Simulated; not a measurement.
# H₂: how the Seebeck coefficient falls with doping

H₂ (space group I4/mmm, No. 139); a = 3.554 Å and c = 4.483 Å. Bands from the unnamed code (r²SCAN, 16 × 16 × 16 k-points) were interpolated to a fine mesh. Transport follows from them with one relaxation time τ for all states and with bands that stay as they are when carriers are added. The cell was relaxed with PBEsol.

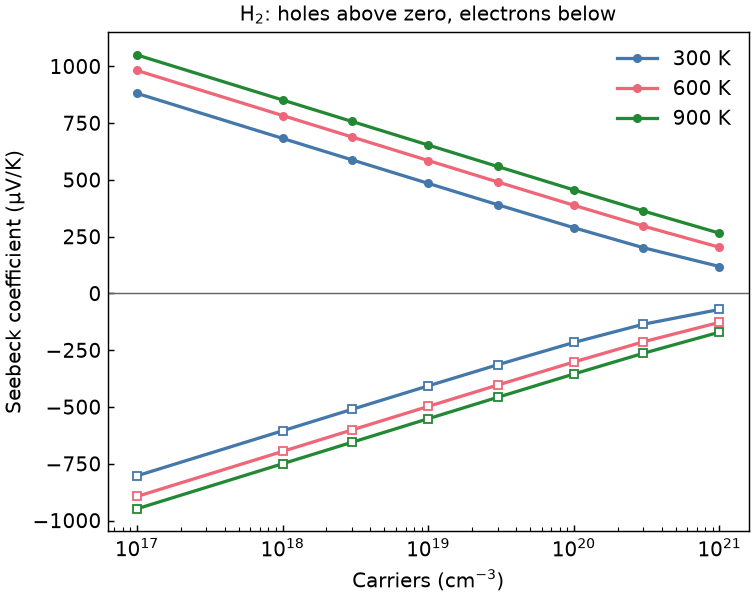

With 10²⁰ carriers per cm³ at 300 K, holes give 290 µV/K and electrons −216 µV/K. The density-of-states masses at 300 K, all valleys counted, are 4.3 m_e for holes and 2.4 m_e for electrons; the heavier side has the larger |S|. Between 10¹⁸ and 10¹⁹ cm⁻³ |S| of electrons falls by 198 µV/K, close to (k_B/e) ln 10 = 198 µV/K, the step per tenfold doping when carriers are few enough for Boltzmann statistics. From 10²⁰ to 10²¹ cm⁻³ |S| of electrons falls by only 145 µV/K; at the heavier doping the Fermi level lies 0.15 eV inside the band. At every doping shown |S| is larger at 900 K than at 300 K. A crystal with so wide a gap can hardly be doped like this; the curves show what its bands alone would give. The run says nothing on whether this crystal structure is the stable one.

Values given without a source come from calculations.

Measured cost of this study's runs, whether or not they are used above (unnamed code, r2SCAN, H, 2 atoms, k-mesh 10×10×10, cutoff 500 eV), all on 2 threads of Arm Neoverse N1, shared host:

| run | dense mesh | runs | wall time |
| --- | --- | --- | --- |
| SCF | – | 1 | 2.5 s |
| SCF, dense-mesh levels and bands, from a saved state | 16×16×16 | 1 | 6.3 s |
| SCF and states at listed k-points, from a saved state | – | 3 | 2.5 to 4.5 s each |
